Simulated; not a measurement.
# Valence band of Sr₂ScSbO₆ at several photon energies

Sr₂ScSbO₆ in the monoclinic space group P2₁/c, a = 5.772 Å, b = 5.752 Å, c = 9.964 Å and β = 125.3°. Calculated with the r²SCAN functional (a plane-wave cutoff of 500 eV and 6 × 4 × 4 k-points); the density of states was taken on 8 × 6 × 6 k-points. Each shell's density of states is weighted with its atomic cross section and its angular factor (unpolarised light, analyser at 90°) and broadened (Gaussian of 0.2 eV, Lorentzian of 0.1 eV growing by 0.08 eV per eV of depth).

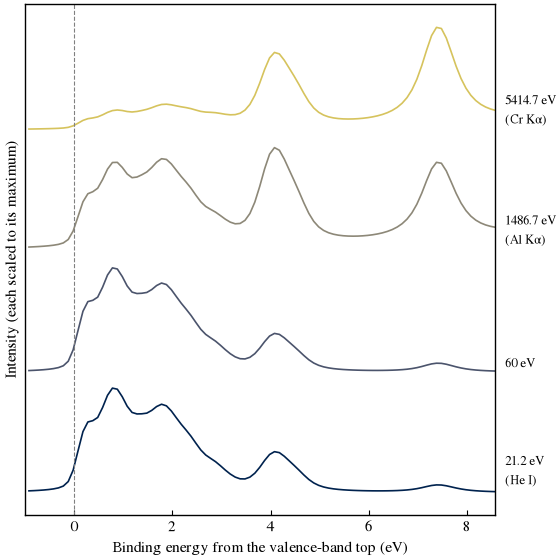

Shares of the plotted intensity:

| photon energy | O 2p (%) | Sb 5s (%) | Sb 5p (%) | O 2s (%) |
| --- | --- | --- | --- | --- |
| 21.2 eV (He I) | 95 | 0 | 1 | 0 |
| 60 eV | 94 | 0 | 0 | 1 |
| 1486.7 eV (Al Kα) | 38 | 11 | 13 | 16 |
| 5414.7 eV (Cr Kα) | 8 | 32 | 24 | 13 |

The strongest peak in the plot lies at 0.8 eV for 21.2 eV photons and at 7.4 eV for 5414.7 eV photons. Sb 5s gives 0 % of the plotted intensity at 21.2 eV and 32 % at 5414.7 eV. Other strong lines lie outside the plot: Sr 4p at 14.9 eV (with 1486.7 and 5414.7 eV photons), O 2s at 16.9 eV (with 1486.7 eV photons) and Sc 3p at 26.9 eV (with 1486.7 and 5414.7 eV photons). With the lifetime broadening chosen here, their tails reach into the plot and count in the shares.

Kohn–Sham levels stand in for ionisation energies here, which is an approximation. The run has no spin–orbit coupling, which matters for Sb. The run says nothing on whether this crystal structure is the stable one.

Cost of the run (SCF, states at listed k-points, bands and DOS, r2SCAN, Sr2ScSbO6, 20 atoms, k-mesh 6×4×4, cutoff 500 eV, dense mesh 8×6×6): 3.2 min of wall time on 4 threads of Arm Neoverse V2, shared host.
